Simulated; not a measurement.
# Relaxation around Ag on the Al site in AlP

Ag on the Al site in AlP, a crystal with space group F4̄3m: charge state +1, in a supercell of 54 atoms whose total spin moment was set to 1 μB. The atoms were relaxed with r²SCAN.

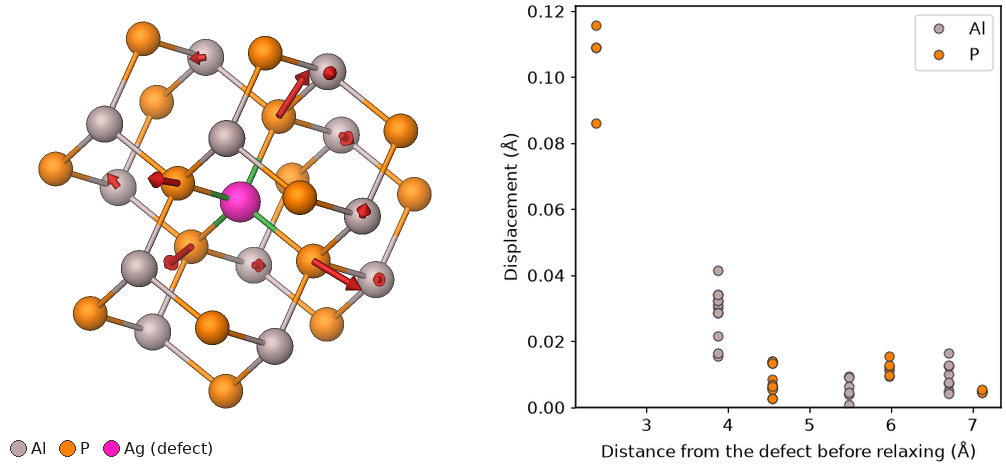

Left: the surroundings of the defect before relaxing, with arrows 13 times as long as the displacements. Right: how far each other atom moves.

The nearest neighbours of the Ag atom are four P. Their distance from it grows from 2.37 to 2.48 Å on average. The largest displacement of another atom is 0.12 Å; beyond 5.8 Å, half the shortest distance between a defect and its periodic image, no atom moves by more than 0.02 Å.

The run (relaxation of atoms, r2SCAN, spin-polarised, Al26AgP27, 54 atoms, charge +1, k-mesh 2×2×2, cutoff 500 eV) took 13 min on 4 threads of Arm Neoverse V1, shared host.
